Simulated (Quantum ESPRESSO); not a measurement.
# Zone-centre vibrations of MgO

Periclase (MgO), cubic, space group Fm3̄m (No. 225), a = 4.253 Å. Zone-centre modes computed with PBE in Quantum ESPRESSO (a plane-wave cutoff of 1252 eV and 12 × 12 × 12 k-points), at the computed lattice constants. Each line is drawn with a width of 6 cm⁻¹, chosen for the plot; the lines are those of transverse modes, and the longitudinal ones of polar modes lie higher.

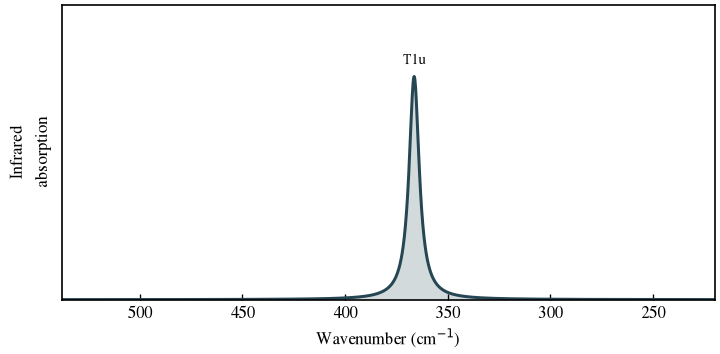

With two atoms in the primitive cell there are 3 optical modes. The two transverse ones lie at 366.3 cm⁻¹; the longitudinal one is lifted by its electric field.

Wall times in the study that this comes from, which may hold more runs than are used here (PBE, MgO, 2 atoms, k-mesh 12×12×12, cutoff 92 Ry), on shared hosts:

| program | run | hardware | wall time |
| --- | --- | --- | --- |
| Quantum ESPRESSO's pw.x | SCF | 4 MPI ranks of Intel Xeon Platinum 8488C (Sapphire Rapids) | 7.3 s |
| Quantum ESPRESSO's ph.x | phonons by linear response | 4 MPI ranks of Intel Xeon Platinum 8488C (Sapphire Rapids) | 80 s |
| Quantum ESPRESSO's dynmat.x | zone-centre modes, IR and Raman | 1 thread of Intel Xeon Platinum 8488C (Sapphire Rapids) | 0.68 s |

Each time is that of one step. Some steps read the files of earlier runs, which need not all be listed here.

[This study's Quantum ESPRESSO runs used version 7.5.]
